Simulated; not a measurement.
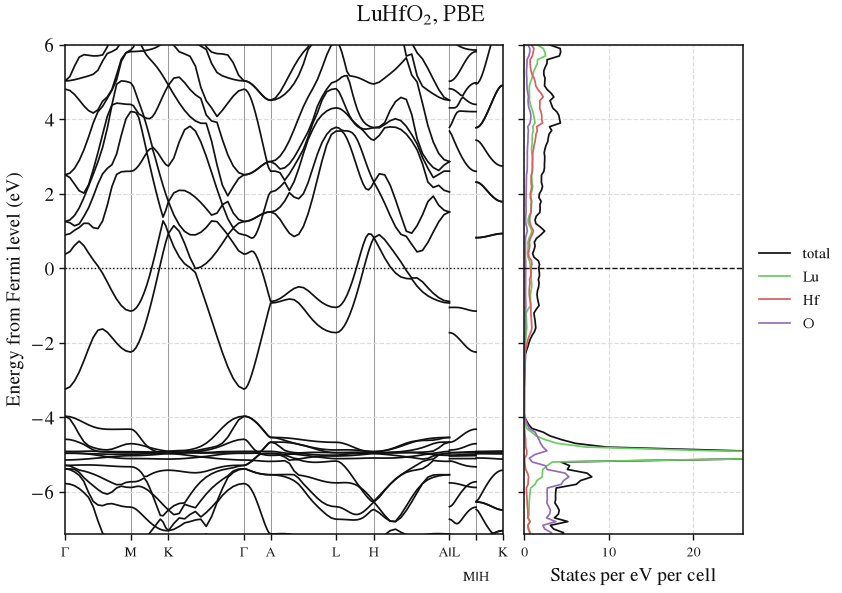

Band structure and density of states. Energies are counted from the Fermi level. The partial curves are projected on Löwdin-orthogonalised atomic shells.

System: LuHfO2, space group P-3m1, 4 atoms in the cell.

```yaml
crystal:
  lattice:
    - [3.02118, 0.00000, 0.00000]
    - [-1.51059, 2.61642, 0.00000]
    - [0.00000, 0.00000, 6.42179]
  atoms:
    - { symbol: Lu, position: [0.00000, 0.00000, 0.50000] }
    - { symbol: Hf, position: [0.00000, 0.00000, 0.00000] }
    - { symbol: O, position: [0.66667, 0.33333, 0.76031] }
    - { symbol: O, position: [0.33333, 0.66667, 0.23969] }
```

DFT PBE, scalar-relativistic, plane waves, PAW, no spin polarisation, 18×18×8 k mesh.

Metal, semiconductor or insulator?

A metal: 2 bands cross the Fermi level along this path.

Which states dominate at the Fermi level?

By projected weight, the states within 0.3 eV of the Fermi level are Hf (45 %) and Lu (45 %).

Which levels at M lie nearest to the Fermi level?

At M the nearest levels lie 1.15 eV below and 2.60 eV above the Fermi level.

What is the density of states at the Fermi level?

The density of states at the Fermi level is about 1.8 per eV and cell (mean within 0.25 eV), or 0.44 per atom.

The structure is an invented one, so it need not be a known or stable phase. The electron count is odd and the run has no spin polarisation, so a magnetic state may lie lower. Spin-orbit coupling is left out, which matters for Hf and Lu.

The PBE single point behind this (4 atoms in its input) took 81 s (wall time) on one thread of Intel Xeon at 2.6 GHz (Ice Lake), with a peak memory of 0.93 GiB. Launch command: `dft run input.yaml --threads 1 --pin off --max-ram 2560MiB --backend cpu --events-out ev --progress --plain --runs-dir out`. The host was shared, and the program was a development build.
